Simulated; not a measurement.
# Geometry relaxation of Si2N2H6 (part 1 of 2)

Si2N2H6, computed with RKS PBE-D4/def2-SVP.

Figures and captions count atoms from 1; the log counts them from 0 in places.

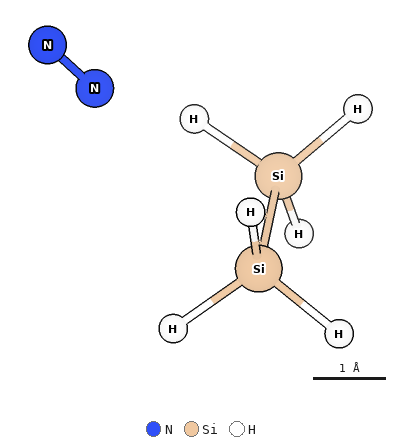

**Figure 1.** The starting structure (ball-and-stick view, seen at a tilt). Bond lengths as drawn: H–Si 1.47 Å, N–N 1.10 Å and Si–Si 2.30 Å.

**Input file**
```yaml
crystal:
  periodic: [false, false, false]
  atoms:
    - {symbol: N, position_ang: [0.175100, 0.078900, -3.675200]}
    - {symbol: N, position_ang: [0.281500, 0.019000, -2.583800]}
    - {symbol: Si, position_ang: [-0.925900, -0.733800, 0.556600]}
    - {symbol: Si, position_ang: [0.815600, 0.708500, 0.997200]}
    - {symbol: H, position_ang: [-1.771100, -0.289700, -0.557600]}
    - {symbol: H, position_ang: [-0.471100, -2.085100, 0.214900]}
    - {symbol: H, position_ang: [-1.823100, -0.884800, 1.707300]}
    - {symbol: H, position_ang: [0.360400, 2.088900, 1.192000]}
    - {symbol: H, position_ang: [1.817900, 0.753400, -0.070800]}
    - {symbol: H, position_ang: [1.540600, 0.344900, 2.219400]}
basis:
  gaussian: {orbitals: def2-SVP}
hamiltonian: {xc: pbe, dispersion: d4}
relax: {f_tol: 0.03, max_steps: 250}
```

Run on 4 threads of Arm Neoverse V1, 23 GiB of memory available, shared host.

Launched with:
```bash
dft run in.yaml --threads 4 --pin off --events-out ev --progress --plain --max-ram 9574MiB
```

**The program's output**
```
Functional definition: PBE
  name "PBE"
  cite "Perdew, Burke & Ernzerhof, Phys. Rev. Lett. 77, 3865 (1996) doi:10.1103/PhysRevLett.77.3865"
  parent pbe
  parameter kappa = 0.804
  parameter beta = 0.06672455060314922
  exchange = pbe_x(kappa = kappa, mu = beta*pi^2/3)
  correlation = pbe_c(beta = beta)
1084 factors; their error is unknown
mean field evaluation 1: about -18811.5100 eV, gradient 2.5e1 eV
mean field evaluation 2: about -18812.7499 eV, gradient 1.8e1 eV
mean field evaluation 4: about -18813.5702 eV, gradient 3.7e0 eV
mean field evaluation 8: about -18813.5958 eV, gradient 5.6e-2 eV
mean field evaluation 16: about -18813.5048 eV, gradient 6.1e-5 eV
mean field -18813.50481629 eV, -691.3835497471 hartree, gradient 6.1e-5 eV, S^2 0.000000; 0 other end points of the search recorded, 0 dependent functions left out
the calculation of the forces begins
reference -18813.50485128 eV, -691.3835510330 hartree; 24, 24 occupied and 70, 70 virtual orbitals, 1084 factors
relax step   1: F+E_penalty+E_count = -18813.67583073 eV  Δ(F+E_penalty+E_count) = +0.000e0 eV  max|allowed force component| = 2.063e0 eV/Å  Δτ_max = 0.0000 Å  (25 SCF iters, accepted)
these checks for a lower state are left out or cut short: starts, cluster_reference, orbital_swaps, neighbouring_geometries, increment
1084 factors; their error is unknown
mean field -18813.60592677 eV, -691.3872654888 hartree, gradient 1.7e-5 eV, S^2 0.000000; 0 other end points of the search recorded, 0 dependent functions left out
[... from here on the field's lines of each further geometry are left out, up to the last ...]
relax step   2: F+E_penalty+E_count = -18813.77110251 eV  Δ(F+E_penalty+E_count) = -9.527e-2 eV  max|allowed force component| = 3.130e0 eV/Å  Δτ_max = 0.1951 Å  (31 SCF iters, accepted)
relax step   3: F+E_penalty+E_count = -18813.75471892 eV  Δ(F+E_penalty+E_count) = +1.638e-2 eV  max|allowed force component| = 3.887e0 eV/Å  Δτ_max = 0.1520 Å  (30 SCF iters, rejected (line search))
relax step   4: F+E_penalty+E_count = -18813.79263948 eV  Δ(F+E_penalty+E_count) = -2.154e-2 eV  max|allowed force component| = 2.528e0 eV/Å  Δτ_max = 0.0753 Å  (25 SCF iters, accepted)
relax step   5: F+E_penalty+E_count = -18813.82050385 eV  Δ(F+E_penalty+E_count) = -2.786e-2 eV  max|allowed force component| = 7.467e-2 eV/Å  Δτ_max = 0.0358 Å  (26 SCF iters, accepted)
relax step   6: F+E_penalty+E_count = -18813.82231962 eV  Δ(F+E_penalty+E_count) = -1.816e-3 eV  max|allowed force component| = 2.169e-2 eV/Å  Δτ_max = 0.0656 Å  (26 SCF iters, accepted)
relax step   7: F+E_penalty+E_count = -18813.70048808 eV  Δ(F+E_penalty+E_count) = +1.218e-1 eV  max|allowed force component| = 4.362e0 eV/Å  Δτ_max = 0.1951 Å  (30 SCF iters, rejected (line search))
relax step   8: F+E_penalty+E_count = -18813.81510955 eV  Δ(F+E_penalty+E_count) = +7.210e-3 eV  max|allowed force component| = 1.308e0 eV/Å  Δτ_max = 0.0939 Å  (25 SCF iters, rejected (line search))
relax step   9: F+E_penalty+E_count = -18813.82251619 eV  Δ(F+E_penalty+E_count) = -1.966e-4 eV  max|allowed force component| = 3.672e-1 eV/Å  Δτ_max = 0.0462 Å  (26 SCF iters, accepted)
relax step  10: F+E_penalty+E_count = -18813.82387049 eV  Δ(F+E_penalty+E_count) = -1.354e-3 eV  max|allowed force component| = 2.509e-1 eV/Å  Δτ_max = 0.0574 Å  (25 SCF iters, accepted)
relax step  11: F+E_penalty+E_count = -18813.82434766 eV  Δ(F+E_penalty+E_count) = -4.772e-4 eV  max|allowed force component| = 1.660e-1 eV/Å  Δτ_max = 0.0167 Å  (28 SCF iters, accepted)
relax step  12: F+E_penalty+E_count = -18813.82364542 eV  Δ(F+E_penalty+E_count) = +7.022e-4 eV  max|allowed force component| = 2.716e-1 eV/Å  Δτ_max = 0.1209 Å  (25 SCF iters, rejected (line search))
relax step  13: F+E_penalty+E_count = -18813.82522083 eV  Δ(F+E_penalty+E_count) = -8.732e-4 eV  max|allowed force component| = 2.098e-1 eV/Å  Δτ_max = 0.0590 Å  (26 SCF iters, accepted)
relax step  14: F+E_penalty+E_count = -18813.82376351 eV  Δ(F+E_penalty+E_count) = +1.457e-3 eV  max|allowed force component| = 6.557e-1 eV/Å  Δτ_max = 0.0979 Å  (27 SCF iters, rejected (line search))
relax step  15: F+E_penalty+E_count = -18813.82588704 eV  Δ(F+E_penalty+E_count) = -6.662e-4 eV  max|allowed force component| = 1.736e-2 eV/Å  Δτ_max = 0.0355 Å  (26 SCF iters, accepted)
relax step  16: F+E_penalty+E_count = -18813.82625732 eV  Δ(F+E_penalty+E_count) = -3.703e-4 eV  max|allowed force component| = 5.108e-2 eV/Å  Δτ_max = 0.0489 Å  (27 SCF iters, accepted)
relax step  17: F+E_penalty+E_count = -18813.82605776 eV  Δ(F+E_penalty+E_count) = +1.996e-4 eV  max|allowed force component| = 2.748e-1 eV/Å  Δτ_max = 0.0667 Å  (27 SCF iters, rejected (line search))
relax step  18: F+E_penalty+E_count = -18813.82641099 eV  Δ(F+E_penalty+E_count) = -1.537e-4 eV  max|allowed force component| = 1.148e-1 eV/Å  Δτ_max = 0.0328 Å  (26 SCF iters, accepted)
relax step  19: F+E_penalty+E_count = -18813.82645830 eV  Δ(F+E_penalty+E_count) = -4.732e-5 eV  max|allowed force component| = 7.034e-2 eV/Å  Δτ_max = 0.0170 Å  (26 SCF iters, accepted)
relax step  20: F+E_penalty+E_count = -18813.82653516 eV  Δ(F+E_penalty+E_count) = -7.686e-5 eV  max|allowed force component| = 4.825e-2 eV/Å  Δτ_max = 0.0172 Å  (27 SCF iters, accepted)
relax step  21: F+E_penalty+E_count = -18813.82658081 eV  Δ(F+E_penalty+E_count) = -4.564e-5 eV  max|allowed force component| = 3.661e-2 eV/Å  Δτ_max = 0.0081 Å  (28 SCF iters, accepted)
the calculation of the forces begins
reference -18813.65654254 eV, -691.3891255839 hartree; 24, 24 occupied and 70, 70 virtual orbitals, 1084 factors
relax step  22: F+E_penalty+E_count = -18813.82662336 eV  Δ(F+E_penalty+E_count) = -4.255e-5 eV  max|allowed force component| = 2.804e-2 eV/Å  Δτ_max = 0.0148 Å  (28 SCF iters, accepted)
```

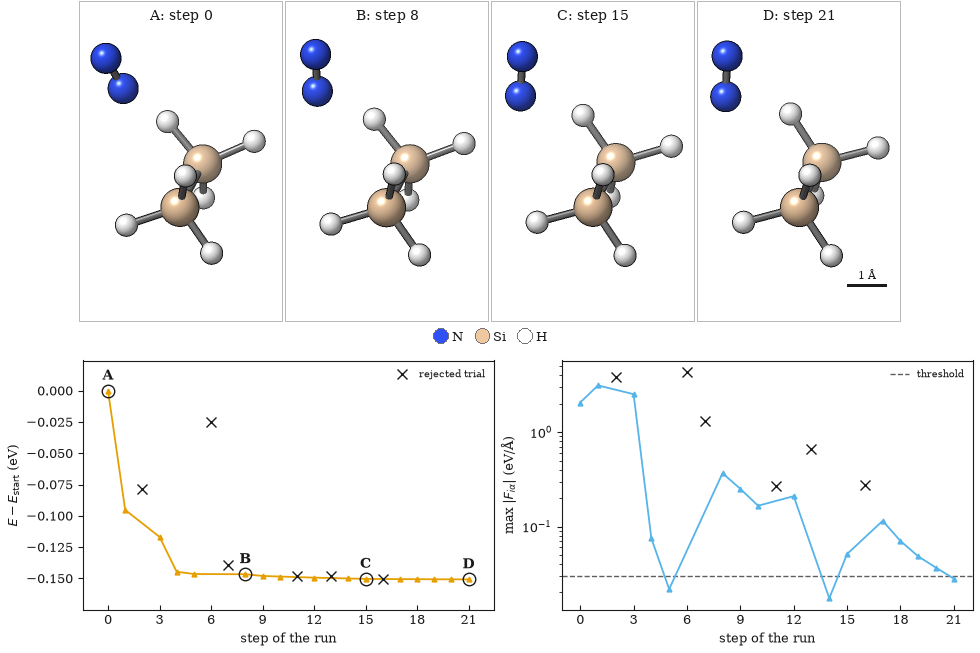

**Figure 2.** Frames of the relaxation (ball-and-stick view, seen at a tilt) above the curves, on which the letters mark them (the first geometry is step 0 here and step 1 in the log).

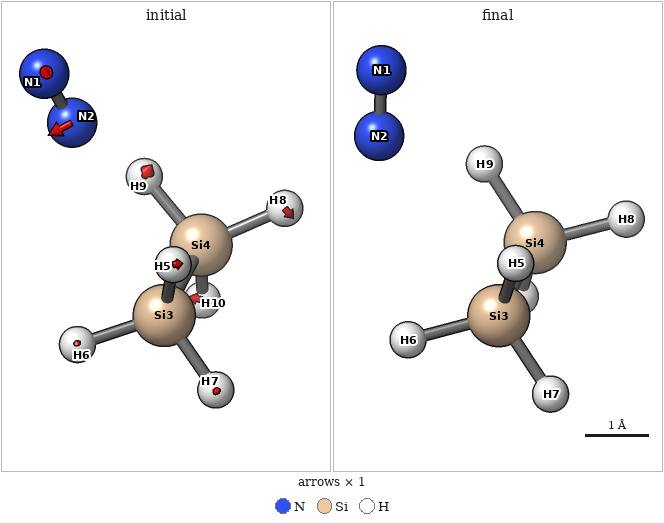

**Figure 3.** Before (left) and after (right) the relaxation, at one scale (ball-and-stick view, seen at a tilt). The red arrows give the displacements, at true length. Over 21 geometry steps the energy falls by 0.151 eV. Largest force component: 2.1 eV/Å at the start, 0.028 eV/Å at the end. The line search rejected the trial steps at points 2, 6, 7, 11, 13, 16 (counted from 0) and went back. The atom that moves furthest after the best rigid fit is N2 (0.45 Å). By element the largest moves are N 0.45 Å, H 0.32 Å, Si 0.06 Å. Among the contacts that change: Si3–Si4 2.304 → 2.353 Å, Si3–H6 1.466 → 1.504 Å, Si3–H5 1.467 → 1.505 Å, N1–N2 1.098 → 1.112 Å. Among the angles that change: Si4–Si3–H7 112.1° → 109.2°, H9–Si4–H10 106.1° → 108.5°, Si3–Si4–H9 113.4° → 111.1°. (Atoms are counted from 1 in the order of the input.)

```
1084 factors; their error is unknown
mean field -18813.65650663 eV, -691.3891242643 hartree, gradient 1.6e-5 eV, S^2 0.000000; 1 other end points of the search recorded, 0 dependent functions left out
the calculation of the forces begins
reference -18813.65654254 eV, -691.3891255839 hartree; 24, 24 occupied and 70, 70 virtual orbitals, 1084 factors
Total energy: -18813.82665927 eV, -691.3953772583 hartree
Atom 0 at     0.379910     0.213948    -3.548390 Å, force     0.000562    -0.020177     0.027576 eV/Å
Atom 1 at     0.375417    -0.422819    -2.636855 Å, force    -0.000650     0.019273    -0.028038 eV/Å
Atom 2 at    -0.985228    -0.713556     0.554525 Å, force     0.001106     0.001959     0.000326 eV/Å
Atom 3 at     0.799708     0.760272     0.977533 Å, force     0.003430     0.000836     0.000260 eV/Å
Atom 4 at    -1.884501    -0.162982    -0.519594 Å, force    -0.000901    -0.000499     0.000078 eV/Å
Atom 5 at    -0.475293    -2.062269     0.126303 Å, force    -0.000093     0.000127    -0.000668 eV/Å
Atom 6 at    -1.797293    -0.883321     1.812024 Å, force     0.000240    -0.000119    -0.000718 eV/Å
Atom 7 at     0.269958     2.103536     1.405904 Å, force    -0.000629    -0.001141     0.000424 eV/Å
Atom 8 at     1.647640     0.951063    -0.251481 Å, force    -0.002282    -0.000686     0.001933 eV/Å
Atom 9 at     1.669583     0.216329     2.080030 Å, force    -0.000783     0.000427    -0.001173 eV/Å
Dipole moment:     0.010042    -0.014211    -0.040985 e Å
```

**Trajectory as extended XYZ (Å, eV, eV/Å), 22 frames, from step=1 to step=22**
```
10
Properties=species:S:1:pos:R:3:forces:R:3 step=1 energy=-18813.67583
N     0.1751    0.0789   -3.6752   -0.2033   0.1185  -2.0629
N     0.2815    0.0190   -2.5838    0.2197  -0.1286   2.0219
Si   -0.9259   -0.7338    0.5566   -0.0728  -0.0049  -0.0559
Si    0.8156    0.7085    0.9972    0.0581   0.0251   0.0115
H    -1.7711   -0.2897   -0.5576   -0.3408   0.3429  -0.5411
H    -0.4711   -2.0851    0.2149    0.3918  -0.6502  -0.1669
H    -1.8231   -0.8848    1.7073   -0.3612   0.0189   0.6852
H     0.3604    2.0889    1.1920   -0.3882   0.6708   0.0764
H     1.8179    0.7534   -0.0708    0.4269  -0.0833  -0.6239
H     1.5406    0.3449    2.2194    0.2699  -0.3093   0.6558
10
Properties=species:S:1:pos:R:3:forces:R:3 step=2 energy=-18813.77110
N     0.1203    0.1422   -3.8021    0.7853  -0.6022   3.1303
N     0.3916   -0.0681   -2.7193   -0.7926   0.5905  -3.1211
Si   -0.9484   -0.7407    0.5838    0.1138   0.0611   0.0196
Si    0.8242    0.7228    1.0339   -0.0962  -0.0639  -0.0324
H    -1.7819   -0.2303   -0.5484   -0.1043   0.0343  -0.1210
H    -0.4102   -2.0928    0.2334    0.0114  -0.1476  -0.0421
H    -1.8096   -0.8564    1.8033   -0.1079  -0.0390   0.1057
H     0.2898    2.1088    1.2191   -0.0164   0.1607   0.0325
H     1.8065    0.7199   -0.0934    0.1182   0.0249  -0.0994
H     1.5175    0.2948    2.2898    0.0889  -0.0189   0.1279
10
Properties=species:S:1:pos:R:3:forces:R:3 step=3 energy=-18813.75472 accepted=F
N     0.2063    0.1770   -3.7903    0.1712  -1.0862   3.8871
N     0.2562   -0.1316   -2.6917   -0.1519   1.0792  -3.8862
Si   -0.9429   -0.7449    0.5728   -0.0244   0.0051  -0.0079
Si    0.8319    0.7344    1.0344   -0.0118  -0.0138   0.0030
H    -1.7880   -0.2391   -0.5658    0.0027   0.0063   0.0260
H    -0.4215   -2.1123    0.2155    0.0123   0.0252   0.0026
H    -1.8214   -0.8750    1.7904    0.0127   0.0015  -0.0013
H     0.3122    2.1355    1.2292   -0.0056  -0.0181  -0.0058
H     1.8297    0.7439   -0.0919   -0.0007   0.0034  -0.0042
H     1.5373    0.3122    2.2972   -0.0044  -0.0025  -0.0134
10
Properties=species:S:1:pos:R:3:forces:R:3 step=4 energy=-18813.79264
N     0.1240    0.1880   -3.7673    0.6304  -0.7918   2.5280
N     0.3853   -0.1431   -2.7174   -0.6347   0.7822  -2.5142
Si   -0.9507   -0.7424    0.5769    0.0130  -0.0057  -0.0023
Si    0.8267    0.7312    1.0303    0.0006   0.0048   0.0038
H    -1.7988   -0.2342   -0.5566   -0.0048   0.0089  -0.0136
H    -0.4238   -2.1057    0.2178    0.0008  -0.0016  -0.0071
H    -1.8237   -0.8744    1.7970    0.0002   0.0019   0.0056
H     0.3048    2.1301    1.2251   -0.0054   0.0071   0.0033
H     1.8227    0.7424   -0.0967   -0.0026  -0.0011  -0.0091
H     1.5334    0.3082    2.2907    0.0026  -0.0047   0.0056
10
Properties=species:S:1:pos:R:3:forces:R:3 step=5 energy=-18813.82050
N     0.1214    0.1838   -3.7318   -0.0143   0.0266  -0.0649
N     0.3720   -0.1565   -2.7041    0.0134  -0.0358   0.0747
Si   -0.9465   -0.7398    0.5677   -0.0183  -0.0124  -0.0106
Si    0.8268    0.7333    1.0291    0.0210   0.0124   0.0024
H    -1.7944   -0.2330   -0.5659   -0.0076   0.0260  -0.0185
H    -0.4256   -2.1028    0.2037    0.0249  -0.0165  -0.0060
H    -1.8238   -0.8770    1.7827   -0.0079   0.0037   0.0279
H     0.3107    2.1326    1.2284   -0.0256   0.0190   0.0015
H     1.8225    0.7481   -0.0967    0.0106  -0.0024  -0.0272
H     1.5370    0.3115    2.2868    0.0037  -0.0207   0.0208
10
Properties=species:S:1:pos:R:3:forces:R:3 step=6 energy=-18813.82232
N     0.1520    0.2008   -3.7146   -0.0010   0.0088  -0.0093
N     0.3620   -0.2212   -2.7080    0.0027  -0.0161   0.0217
Si   -0.9501   -0.7348    0.5650    0.0014  -0.0047  -0.0055
Si    0.8254    0.7387    1.0274    0.0022   0.0032  -0.0028
H    -1.7984   -0.2171   -0.5651   -0.0008   0.0034   0.0022
H    -0.4248   -2.0965    0.1968    0.0002   0.0064  -0.0043
H    -1.8218   -0.8729    1.7860    0.0032   0.0017  -0.0010
H     0.2979    2.1299    1.2617   -0.0020  -0.0006   0.0016
H     1.8030    0.7817   -0.1160   -0.0069   0.0004  -0.0003
H     1.5548    0.2917    2.2669    0.0008  -0.0025  -0.0022
```

Cost: the run behind this (10 atoms in its input) took 17 s (wall time) on 4 threads of Arm Neoverse V1. The machine was shared, and the program was a development build.
